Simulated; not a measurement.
# C₃H₁₀InN: single points with varied inputs

How do the results and run time of C₃H₁₀InN respond when the settings are drawn wide?

Computed with an electronic-structure code, Gaussian basis. Level: the settings change from run to run.

1 further run of the same task is left out (for a known fault of the program). Runs told in other sessions of the task aren't counted.

## (1) The geometry

The geometry comes from an earlier relaxation with PBE0-D4 in a triple-zeta def2 set; it is a stationary point, not always the lowest conformer. In takes a core potential in def2 sets; no spin-orbit term is included.

15 atoms, charge 0, spin multiplicity 1.

Atoms are counted from 1 here; the program's logs count them from 0.

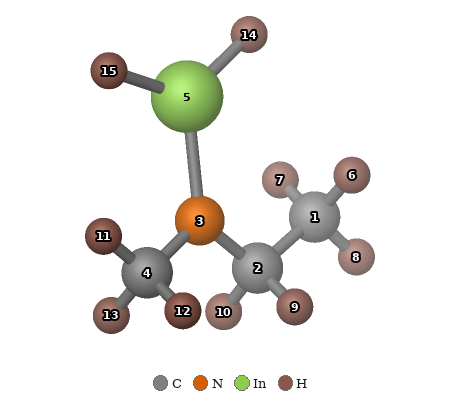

The geometry (carbon grey, nitrogen orange, indium green, hydrogen brown); atoms are numbered from 1 in the order of the file.

## (2) r2SCAN50/def2-mTZVPP

Options: a grid of angular degree 11, D3(BJ) dispersion.

Input file in.yaml:

```yaml
crystal:
  periodic: [false, false, false]
  atoms:
    - {symbol: C, position_ang: [0.281943, 1.366343, -1.344941]}
    - {symbol: C, position_ang: [-0.161842, -0.045765, -1.041305]}
    - {symbol: N, position_ang: [-0.090718, -0.403459, 0.352047]}
    - {symbol: C, position_ang: [-0.528139, -1.758143, 0.573919]}
    - {symbol: In, position_ang: [0.524064, 0.741274, 1.904296]}
    - {symbol: H, position_ang: [1.322723, 1.530166, -1.051841]}
    - {symbol: H, position_ang: [-0.334804, 2.100849, -0.819465]}
    - {symbol: H, position_ang: [0.200778, 1.566377, -2.415351]}
    - {symbol: H, position_ang: [0.449227, -0.748147, -1.634273]}
    - {symbol: H, position_ang: [-1.195178, -0.181934, -1.404622]}
    - {symbol: H, position_ang: [-0.471638, -2.021367, 1.632585]}
    - {symbol: H, position_ang: [0.087428, -2.481984, 0.017073]}
    - {symbol: H, position_ang: [-1.569237, -1.909028, 0.247914]}
    - {symbol: H, position_ang: [1.045120, 2.346877, 1.647187]}
    - {symbol: H, position_ang: [0.418474, -0.153059, 3.366179]}
basis:
  gaussian: {orbitals: def2-mTZVPP, final_grid: {core_spheres: 5, valence_spheres: 4, degree: 11}}
hamiltonian: {xc: {name: r2SCAN50}, dispersion: d3bj}
```

Command:

```sh
> dft run in.yaml --threads 4 --pin off --events-out ev --progress --plain --max-ram 11315MiB
```

Log:

```text
Warning: the engine holds no damping parameters fitted to this dispersion correction and functional, so the run takes those fitted to r2scan50 beside the three-body term, which d3bj leaves out (hamiltonian.dispersion, under Limitations)
Functional definition: r2SCAN50
  name "r2SCAN50"
  cite "Bursch, Neugebauer, Ehlert & Grimme, J. Chem. Phys. 156, 134105 (2022) doi:10.1063/5.0086040"
  cite "Furness, Kaplan, Ning, Perdew & Sun, J. Phys. Chem. Lett. 11, 8208 (2020) doi:10.1021/acs.jpclett.0c02405"
  cite "Furness, Kaplan, Ning, Perdew & Sun, J. Phys. Chem. Lett. 11, 9248 (2020) doi:10.1021/acs.jpclett.0c03077"
  parent r2scan
  parameter a = 0.5
  parameter k0 = 0.174
  parameter k1 = 0.065
  parameter a1 = 4.9479
  exchange = (1 - a)*r2scan_x(k0 = k0, k1 = k1, a1 = a1) + a*exact_x
  correlation = r2scan_c
1916 factors; their error is unknown
mean field evaluation 1: about -9927.3439 eV, gradient 5.8e1 eV
mean field evaluation 2: about -9914.2726 eV, gradient 9.0e1 eV
mean field evaluation 4: about -9934.9399 eV, gradient 4.0e0 eV
mean field evaluation 8: about -9935.0107 eV, gradient 9.8e-2 eV
mean field evaluation 16: about -9935.1034 eV, gradient 2.9e-4 eV
mean field -9935.10341234 eV, -365.1083161485 hartree, gradient 5.0e-5 eV, S^2 0.000000; 0 other end points of the search recorded, 0 dependent functions left out
reference -9935.10342565 eV, -365.1083166376 hartree; 28, 28 occupied and 139, 139 virtual orbitals, 1916 factors
Total energy: -9935.22618991 eV, -365.1128281412 hartree
```

It took 1.9 s on 4 threads of Arm Neoverse V2, shared host.

## (3) BLYP/def2-SVP

This run has charge +1, multiplicity 2, high accuracy.

in.yaml, as its differences from that of step 2:

```diff
@@ -19,3 +19,7 @@
 basis:
-  gaussian: {orbitals: def2-mTZVPP, final_grid: {core_spheres: 5, valence_spheres: 4, degree: 11}}
-hamiltonian: {xc: {name: r2SCAN50}, dispersion: d3bj}
+  gaussian: {orbitals: def2-SVP}
+total_charge: 1
+magnetization: {spin_polarized: true, initial_magnetization: 1}
+hamiltonian: {xc: {name: BLYP}}
+accuracy: high
+output: {forces: true}
```

The command is unchanged.

Log, cut to the lines that bear on the results:

```text
Functional definition: BLYP
  name "BLYP"
  cite "Becke, Phys. Rev. A 38, 3098 (1988) doi:10.1103/PhysRevA.38.3098"
  cite "Lee, Yang & Parr, Phys. Rev. B 37, 785 (1988) doi:10.1103/PhysRevB.37.785"
[...]
3442 factors; integrals over basis functions are off by at most 9.8e-9 eV
[...]
mean field -9921.76794365 eV, -364.6182467132 hartree, gradient 5.7e-8 eV, S^2 0.753235; 1 other end points of the search recorded, 0 dependent functions left out
[...]
reference -9921.76800918 eV, -364.6182491214 hartree; 28, 27 occupied and 104, 105 virtual orbitals, 3442 factors
Total energy: -9921.76800918 eV, -364.6182491214 hartree
Atom 0 at     0.281943     1.366343    -1.344941 Å, force     0.066805     0.173765     0.046728 eV/Å
Atom 1 at    -0.161842    -0.045765    -1.041305 Å, force     0.329036     1.051909    -0.216561 eV/Å
[...]
Atom 5 at     1.322723     1.530166    -1.051841 Å, force     0.494864     0.104194     0.029667 eV/Å
Atom 6 at    -0.334804     2.100849    -0.819465 Å, force    -0.304186     0.379445     0.141536 eV/Å
Atom 7 at     0.200778     1.566377    -2.415351 Å, force    -0.037090     0.086636    -0.476790 eV/Å
Atom 8 at     0.449227    -0.748147    -1.634273 Å, force     0.132481    -0.546747    -0.133411 eV/Å
Atom 9 at    -1.195178    -0.181934    -1.404622 Å, force    -0.462911    -0.341326    -0.051534 eV/Å
Atom 10 at    -0.471638    -2.021367     1.632585 Å, force     0.021473    -0.122381     0.455943 eV/Å
Atom 11 at     0.087428    -2.481984     0.017073 Å, force     0.231225    -0.215848    -0.384523 eV/Å
Atom 12 at    -1.569237    -1.909028     0.247914 Å, force    -0.399546     0.001640    -0.296141 eV/Å
Atom 13 at     1.045120     2.346877     1.647187 Å, force     0.001129     0.094227    -0.228494 eV/Å
Atom 14 at     0.418474    -0.153059     3.366179 Å, force    -0.092400    -0.258747    -0.018964 eV/Å
Dipole moment:    -0.293506    -0.571940    -0.682888 e Å
```

Run time: 9.5 s. Hardware: 4 threads of Arm Neoverse V2, shared host.

Largest force 3.877 eV/Å, ⟨S²⟩ 0.753.

## (4) PBE0/def2-SVPD

Options: a grid of angular degree 47, the search for lower states set to off.

in.yaml, as its differences from that of step 3:

```diff
@@ -19,7 +19,4 @@
 basis:
-  gaussian: {orbitals: def2-SVP}
-total_charge: 1
-magnetization: {spin_polarized: true, initial_magnetization: 1}
-hamiltonian: {xc: {name: BLYP}}
-accuracy: high
-output: {forces: true}
+  gaussian: {orbitals: def2-SVPD, final_grid: {core_spheres: 20, valence_spheres: 16, degree: 47}}
+hamiltonian: {xc: {name: PBE0}}
+scf: {lower_state_search: off}
```

Same command.

Log, cut to the lines that bear on the results:

```text
Functional definition: PBE0
  name "PBE0"
  cite "Adamo & Barone, J. Chem. Phys. 110, 6158 (1999) doi:10.1063/1.478522"
  cite "Perdew, Burke & Ernzerhof, Phys. Rev. Lett. 77, 3865 (1996) doi:10.1103/PhysRevLett.77.3865"
  parent pbe
[...]
1737 factors; their error is unknown
[...]
mean field -9928.17611649 eV, -364.8537427217 hartree, gradient 2.4e-6 eV, S^2 0.000000; 0 other end points of the search recorded, 0 dependent functions left out
reference -9928.17615964 eV, -364.8537443072 hartree; 28, 28 occupied and 164, 164 virtual orbitals, 1737 factors
Total energy: -9928.17615964 eV, -364.8537443072 hartree
Checks for a lower state left out: stability, starts, cluster_reference, orbital_swaps, neighbouring_geometries, increment
```

Run time: 2.3 s. Hardware: 4 threads of Arm Neoverse V2, shared host.

## (5) BHLYP/def2-TZVPD

Set apart from the defaults: coordinates scaled by 0.96, D3(BJ) with three-body dispersion.

Input file in.yaml:

```yaml
crystal:
  periodic: [false, false, false]
  atoms:
    - {symbol: C, position_ang: [0.270665, 1.311689, -1.291143]}
    - {symbol: C, position_ang: [-0.155368, -0.043934, -0.999653]}
    - {symbol: N, position_ang: [-0.087090, -0.387320, 0.337965]}
    - {symbol: C, position_ang: [-0.507013, -1.687817, 0.550962]}
    - {symbol: In, position_ang: [0.503101, 0.711623, 1.828124]}
    - {symbol: H, position_ang: [1.269814, 1.468959, -1.009767]}
    - {symbol: H, position_ang: [-0.321412, 2.016815, -0.786687]}
    - {symbol: H, position_ang: [0.192746, 1.503722, -2.318737]}
    - {symbol: H, position_ang: [0.431258, -0.718222, -1.568902]}
    - {symbol: H, position_ang: [-1.147371, -0.174656, -1.348437]}
    - {symbol: H, position_ang: [-0.452773, -1.940512, 1.567281]}
    - {symbol: H, position_ang: [0.083931, -2.382704, 0.016390]}
    - {symbol: H, position_ang: [-1.506467, -1.832666, 0.237998]}
    - {symbol: H, position_ang: [1.003315, 2.253002, 1.581299]}
    - {symbol: H, position_ang: [0.401735, -0.146937, 3.231532]}
basis:
  gaussian: {orbitals: def2-TZVPD}
hamiltonian: {xc: {name: BHLYP}, dispersion: d3bjatm}
output: {forces: true}
```

Same command.

Log, cut to the lines that bear on the results:

```text
Functional definition: BHLYP
  name "BHLYP"
  cite "Becke, J. Chem. Phys. 98, 1372 (1993) doi:10.1063/1.464304"
  cite "Becke, Phys. Rev. A 38, 3098 (1988) doi:10.1103/PhysRevA.38.3098"
  cite "Lee, Yang & Parr, Phys. Rev. B 37, 785 (1988) doi:10.1103/PhysRevB.37.785"
[...]
1946 factors; their error is unknown
[...]
mean field -9933.27481892 eV, -365.0411165800 hartree, gradient 2.7e-5 eV, S^2 0.000000; 0 other end points of the search recorded, 0 dependent functions left out
[...]
reference -9933.27504802 eV, -365.0411249992 hartree; 28, 28 occupied and 266, 266 virtual orbitals, 1946 factors
Total energy: -9933.75916443 eV, -365.0589159489 hartree
Atom 0 at     0.270665     1.311689    -1.291143 Å, force     0.144537     0.529766    -0.273326 eV/Å
Atom 1 at    -0.155368    -0.043934    -0.999653 Å, force    -0.148312    -0.186544    -0.601584 eV/Å
[...]
Atom 5 at     1.269814     1.468959    -1.009767 Å, force     1.309001     0.257459     0.342922 eV/Å
Atom 6 at    -0.321412     2.016815    -0.786687 Å, force    -0.750834     0.966824     0.631587 eV/Å
Atom 7 at     0.192746     1.503722    -2.318737 Å, force    -0.080952     0.319769    -1.363882 eV/Å
Atom 8 at     0.431258    -0.718222    -1.568902 Å, force     0.704723    -0.867576    -0.785995 eV/Å
Atom 9 at    -1.147371    -0.174656    -1.348437 Å, force    -1.251685    -0.193386    -0.513117 eV/Å
Atom 10 at    -0.452773    -1.940512     1.567281 Å, force     0.022467    -0.463371     1.310450 eV/Å
Atom 11 at     0.083931    -2.382704     0.016390 Å, force     0.722599    -0.957597    -0.666058 eV/Å
Atom 12 at    -1.506467    -1.832666     0.237998 Å, force    -1.290729    -0.261673    -0.385178 eV/Å
Atom 13 at     1.003315     2.253002     1.581299 Å, force     0.319715     0.961963    -0.099166 eV/Å
Atom 14 at     0.401735    -0.146937     3.231532 Å, force    -0.046182    -0.493345     0.891204 eV/Å
Dipole moment:    -0.011128     0.011240    -0.108842 e Å
```

Wall time 8.5 s (4 threads of Arm Neoverse V2, shared host); peak memory 1.2 GiB.

Largest force 1.403 eV/Å, dipole 0.53 D.

## (6) r2SCAN0/def2-mTZVP

Set apart from the defaults: multiplicity 3, D3(BJ) dispersion.

Input file in.yaml:

```yaml
crystal:
  periodic: [false, false, false]
  atoms:
    - {symbol: C, position_ang: [0.281943, 1.366343, -1.344941]}
    - {symbol: C, position_ang: [-0.161842, -0.045765, -1.041305]}
    - {symbol: N, position_ang: [-0.090718, -0.403459, 0.352047]}
    - {symbol: C, position_ang: [-0.528139, -1.758143, 0.573919]}
    - {symbol: In, position_ang: [0.524064, 0.741274, 1.904296]}
    - {symbol: H, position_ang: [1.322723, 1.530166, -1.051841]}
    - {symbol: H, position_ang: [-0.334804, 2.100849, -0.819465]}
    - {symbol: H, position_ang: [0.200778, 1.566377, -2.415351]}
    - {symbol: H, position_ang: [0.449227, -0.748147, -1.634273]}
    - {symbol: H, position_ang: [-1.195178, -0.181934, -1.404622]}
    - {symbol: H, position_ang: [-0.471638, -2.021367, 1.632585]}
    - {symbol: H, position_ang: [0.087428, -2.481984, 0.017073]}
    - {symbol: H, position_ang: [-1.569237, -1.909028, 0.247914]}
    - {symbol: H, position_ang: [1.045120, 2.346877, 1.647187]}
    - {symbol: H, position_ang: [0.418474, -0.153059, 3.366179]}
basis:
  gaussian: {orbitals: def2-mTZVP}
magnetization: {spin_polarized: true, initial_magnetization: 2}
hamiltonian: {xc: {name: r2SCAN0}, dispersion: d3bj}
```

The command is unchanged.

Log, cut to the lines that bear on the results:

```text
Warning: the engine holds no damping parameters fitted to this dispersion correction and functional, so the run takes those fitted to r2scan0 beside the three-body term, which d3bj leaves out (hamiltonian.dispersion, under Limitations)
Functional definition: r2SCAN0
  name "r2SCAN0"
  cite "Bursch, Neugebauer, Ehlert & Grimme, J. Chem. Phys. 156, 134105 (2022) doi:10.1063/5.0086040"
  cite "Furness, Kaplan, Ning, Perdew & Sun, J. Phys. Chem. Lett. 11, 8208 (2020) doi:10.1021/acs.jpclett.0c02405"
  cite "Furness, Kaplan, Ning, Perdew & Sun, J. Phys. Chem. Lett. 11, 9248 (2020) doi:10.1021/acs.jpclett.0c03077"
  parent r2scan
[...]
1565 factors; their error is unknown
[...]
mean field -9932.99960819 eV, -365.0310027719 hartree, gradient 6.3e-5 eV, S^2 2.018423; 0 other end points of the search recorded, 0 dependent functions left out
reference -9932.99963260 eV, -365.0310036692 hartree; 29, 27 occupied and 113, 115 virtual orbitals, 1565 factors
Total energy: -9933.10998145 eV, -365.0350589146 hartree
```

It took 8 s on 4 threads of Arm Neoverse V2, shared host.

⟨S²⟩ 2.018.

## (7) wPBEh/STO-3G

Options: charge +1, multiplicity 2, coordinates scaled by 1.25, a point charge of -1.00 e beside it, high accuracy, the search for lower states set to off.

Input file in.yaml:

```yaml
crystal:
  periodic: [false, false, false]
  atoms:
    - {symbol: C, position_ang: [0.352428, 1.707928, -1.681176]}
    - {symbol: C, position_ang: [-0.202303, -0.057206, -1.301632]}
    - {symbol: N, position_ang: [-0.113398, -0.504323, 0.440059]}
    - {symbol: C, position_ang: [-0.660174, -2.197679, 0.717399]}
    - {symbol: In, position_ang: [0.655080, 0.926593, 2.380369]}
    - {symbol: H, position_ang: [1.653404, 1.912707, -1.314801]}
    - {symbol: H, position_ang: [-0.418505, 2.626062, -1.024331]}
    - {symbol: H, position_ang: [0.250972, 1.957971, -3.019189]}
    - {symbol: H, position_ang: [0.561534, -0.935184, -2.042841]}
    - {symbol: H, position_ang: [-1.493973, -0.227417, -1.755778]}
    - {symbol: H, position_ang: [-0.589548, -2.526708, 2.040731]}
    - {symbol: H, position_ang: [0.109285, -3.102480, 0.021341]}
    - {symbol: H, position_ang: [-1.961546, -2.386284, 0.309893]}
    - {symbol: H, position_ang: [1.306400, 2.933596, 2.058983]}
    - {symbol: H, position_ang: [0.523093, -0.191324, 4.207724]}
basis:
  gaussian: {orbitals: STO-3G, point_charges: [{charge: -1.00, position_ang: [4.881, 0.147, -0.950]}]}
total_charge: 1
magnetization: {spin_polarized: true, initial_magnetization: 1}
hamiltonian: {xc: {name: wPBEh}}
accuracy: high
scf: {lower_state_search: off}
output: {forces: true}
```

The command is unchanged.

Log, cut to the lines that bear on the results:

```text
Functional definition: wPBEh
  name "wPBEh"
  cite "Heyd, Scuseria & Ernzerhof, J. Chem. Phys. 118, 8207 (2003) doi:10.1063/1.1564060"
  cite "Krukau, Vydrov, Izmaylov & Scuseria, J. Chem. Phys. 125, 224106 (2006) doi:10.1063/1.2404663"
  cite "Heyd & Scuseria, J. Chem. Phys. 120, 7274 (2004) doi:10.1063/1.1668634"
  cite "Ernzerhof & Perdew, J. Chem. Phys. 109, 3313 (1998) doi:10.1063/1.476928"
  cite "Perdew, Burke & Ernzerhof, Phys. Rev. Lett. 77, 3865 (1996) doi:10.1103/PhysRevLett.77.3865"
  parent pbe
[...]
1155 factors; integrals over basis functions are off by at most 4.0e-8 eV
118 factors; integrals over basis functions are off by at most 7.6e-10 eV
[...]
mean field -159368.57040969 eV, -5856.6869386592 hartree, gradient 1.4e-8 eV, S^2 0.762003; 0 other end points of the search recorded, 0 dependent functions left out
[...]
Atom 7 at     0.250972     1.957971    -3.019189 Å, force     0.276582    -1.416159     5.587584 eV/Å
Atom 8 at     0.561534    -0.935184    -2.042841 Å, force    -2.863385     3.483931     3.416475 eV/Å
Atom 9 at    -1.493973    -0.227417    -1.755778 Å, force     5.073116     0.654053     2.290141 eV/Å
Atom 10 at    -0.589548    -2.526708     2.040731 Å, force    -0.139503     1.774526    -5.399071 eV/Å
Atom 11 at     0.109285    -3.102480     0.021341 Å, force    -2.955977     4.115751     2.762810 eV/Å
Atom 12 at    -1.961546    -2.386284     0.309893 Å, force     5.395109     1.207027     1.587432 eV/Å
Atom 13 at     1.306400     2.933596     2.058983 Å, force    -1.340859    -3.702531     0.333581 eV/Å
Atom 14 at     0.523093    -0.191324     4.207724 Å, force     0.096429     1.859289    -3.499739 eV/Å
Dipole moment:    -0.001120    -0.400479    -0.488814 e Å
Checks for a lower state left out: stability, starts, cluster_reference, orbital_swaps, neighbouring_geometries, increment
```

Wall time 3.8 s (4 threads of Arm Neoverse V2, shared host).

Largest force 5.772 eV/Å, ⟨S²⟩ 0.762.

## (8) RPA/def2-TZVP

Input file in.yaml:

```yaml
crystal:
  periodic: [false, false, false]
  atoms:
    - {symbol: C, position_ang: [0.281943, 1.366343, -1.344941]}
    - {symbol: C, position_ang: [-0.161842, -0.045765, -1.041305]}
    - {symbol: N, position_ang: [-0.090718, -0.403459, 0.352047]}
    - {symbol: C, position_ang: [-0.528139, -1.758143, 0.573919]}
    - {symbol: In, position_ang: [0.524064, 0.741274, 1.904296]}
    - {symbol: H, position_ang: [1.322723, 1.530166, -1.051841]}
    - {symbol: H, position_ang: [-0.334804, 2.100849, -0.819465]}
    - {symbol: H, position_ang: [0.200778, 1.566377, -2.415351]}
    - {symbol: H, position_ang: [0.449227, -0.748147, -1.634273]}
    - {symbol: H, position_ang: [-1.195178, -0.181934, -1.404622]}
    - {symbol: H, position_ang: [-0.471638, -2.021367, 1.632585]}
    - {symbol: H, position_ang: [0.087428, -2.481984, 0.017073]}
    - {symbol: H, position_ang: [-1.569237, -1.909028, 0.247914]}
    - {symbol: H, position_ang: [1.045120, 2.346877, 1.647187]}
    - {symbol: H, position_ang: [0.418474, -0.153059, 3.366179]}
basis:
  gaussian: {orbitals: def2-TZVP}
hamiltonian: {xc: {name: HF}}
correlation: {method: rpa}
```

Launched as before.

Log:

```text
Functional definition: HF
  name "HF"
  cite "Fock, Z. Phys. 61, 126 (1930) doi:10.1007/BF01340294"
  parent pbe
  exchange = exact_x
  correlation = 0
1781 factors; integrals over basis functions are off by at most 1.2e-3 eV
mean field evaluation 1: about -9875.4271 eV, gradient 4.4e1 eV
mean field evaluation 2: about -9875.6020 eV, gradient 4.4e1 eV
mean field evaluation 4: about -9880.5719 eV, gradient 6.2e0 eV
mean field evaluation 8: about -9880.6865 eV, gradient 2.6e-1 eV
mean field -9880.68648077 eV, -363.1085307986 hartree, gradient 1.7e-6 eV, S^2 0.000000; 0 other end points of the search recorded, 0 dependent functions left out
8 core orbitals not correlated: weight in the atoms' cores, before any rotation towards them, 1.000 or more for the frozen orbitals, at most 0.000 for the correlated occupied ones
reference -9880.68648077 eV, -363.1085307986 hartree; 20, 20 occupied and 206, 206 virtual orbitals, 1781 factors
Total energy: -9912.83913020 eV, -364.2901188713 hartree
```

Run time: 5.5 s. Hardware: 4 threads of Arm Neoverse V2, shared host.

## (9) rPW86-PBE/STO-3G

This run has D4 dispersion.

in.yaml, as its differences from that of step 8:

```diff
@@ -19,4 +19,3 @@
 basis:
-  gaussian: {orbitals: def2-TZVP}
-hamiltonian: {xc: {name: HF}}
-correlation: {method: rpa}
+  gaussian: {orbitals: STO-3G}
+hamiltonian: {xc: {name: rPW86-PBE}, dispersion: d4}
```

Launched as before.

Log:

```text
Functional definition: rPW86-PBE
  name "rPW86-PBE"
  cite "Murray, Lee & Langreth, J. Chem. Theory Comput. 5, 2754 (2009) doi:10.1021/ct900365q"
  cite "Perdew, Burke & Ernzerhof, Phys. Rev. Lett. 77, 3865 (1996) doi:10.1103/PhysRevLett.77.3865"
  parent pbe
  exchange = rpw86_x
  correlation = pbe_c
794 factors; integrals over basis functions are off by at most 5.1e-5 eV
mean field evaluation 1: about -159435.3053 eV, gradient 3.6e1 eV
mean field evaluation 2: about -159412.5760 eV, gradient 8.3e1 eV
mean field evaluation 4: about -159439.7442 eV, gradient 2.4e0 eV
mean field evaluation 8: about -159439.6106 eV, gradient 1.3e-1 eV
mean field evaluation 16: about -159439.6106 eV, gradient 2.5e-5 eV
mean field -159439.61061508 eV, -5859.2976180545 hartree, gradient 2.5e-5 eV, S^2 0.000000; 0 other end points of the search recorded, 0 dependent functions left out
reference -159439.61070475 eV, -5859.2976213498 hartree; 42, 42 occupied and 15, 15 virtual orbitals, 794 factors
Total energy: -159439.98391271 eV, -5859.3113364893 hartree
```

It took 1.8 s on 4 threads of Arm Neoverse V2, shared host.

## (10) The runs in one table

```tsv
level	charge	multiplicity	geometry	functions	energy (eV)	time
r2SCAN50/def2-mTZVPP	0	1	relaxed	167	-9935.226	1.9 s
BLYP/def2-SVP	1	2	relaxed	132	-9921.768	9.5 s
PBE0/def2-SVPD	0	1	relaxed	192	-9928.176	2.3 s
BHLYP/def2-TZVPD	0	1	scaled	294	-9933.759	8.5 s
r2SCAN0/def2-mTZVP	0	3	relaxed	142	-9933.110	8 s
wPBEh/STO-3G	1	2	scaled, point charge	57	-159368.570	3.8 s
RPA/def2-TZVP	0	1	relaxed	234	-9912.839	5.5 s
rPW86-PBE/STO-3G	0	1	relaxed	57	-159439.984	1.8 s
```

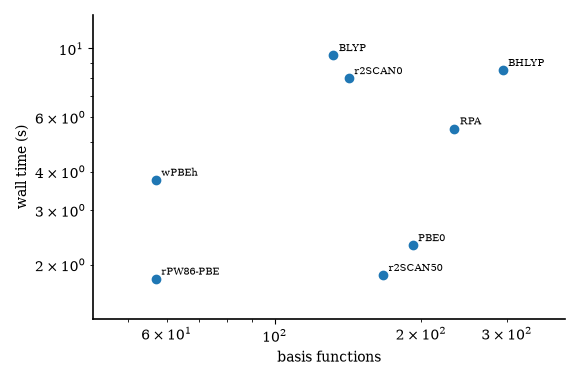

Wall time against the number of basis functions (shared host).

## (11) Results

| quantity | value |
| --- | --- |
| runs | 8 |
| quickest | rPW86-PBE/STO-3G, 1.8 s |
| slowest | BLYP/def2-SVP, 9.5 s |
| spread of total energies, same state and geometry | 149527.1 eV |

**Reading.** BLYP/def2-SVP took 5 times as long as rPW86-PBE/STO-3G. The jobs differ in tasks and options as well as level. The totals spread over 149527 eV; they can't be compared across methods or bases.
